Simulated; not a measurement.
# FeCu₂GeSe₄: density of states by spin

FeCu₂GeSe₄, tetragonal, space group I4̄2m (No. 121); a = 5.644 Å and c = 11.155 Å. Calculated with the r²SCAN functional (a plane-wave cutoff of 500 eV and 8 × 8 × 8 k-points); the density of states was taken on 12 × 12 × 12 k-points. Moments: Fe 3.3 μB, on a single atom of the cell. Other orders can lie lower.

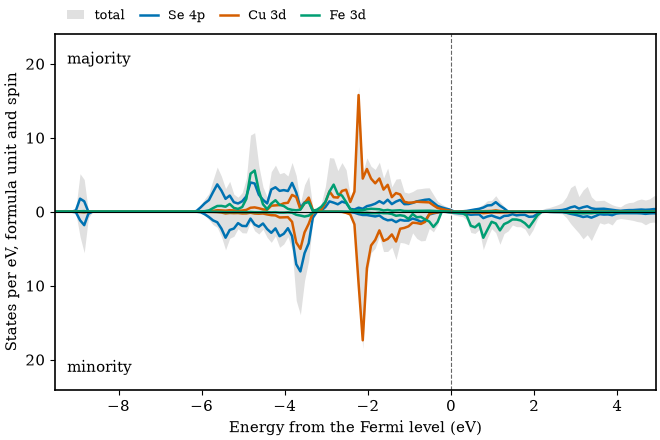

The net spin moment, the surplus of filled majority states, is 3.93 μB per formula unit. At the Fermi level the two spins have 0.35 (majority) and 0.28 (minority) states per eV and formula unit. Averaged over filled and empty states, the Fe 3d states of the two spins are centred at −3.9 and 0.3 eV, an exchange splitting of 4.2 eV. A measurement may find a gap here, which a calculation loses easily through its functional, its magnetic order or a cell that keeps atoms alike.

Whether FeCu₂GeSe₄ takes this structure at room conditions isn't tested here.

Cost of the run (SCF, states at listed k-points, bands and DOS, r2SCAN, spin-polarised, FeCu2GeSe4, 8 atoms, k-mesh 8×8×8, cutoff 500 eV, dense mesh 12×12×12): 4.6 min of wall time on 4 threads of Intel Xeon Platinum 8488C (Sapphire Rapids), shared host.
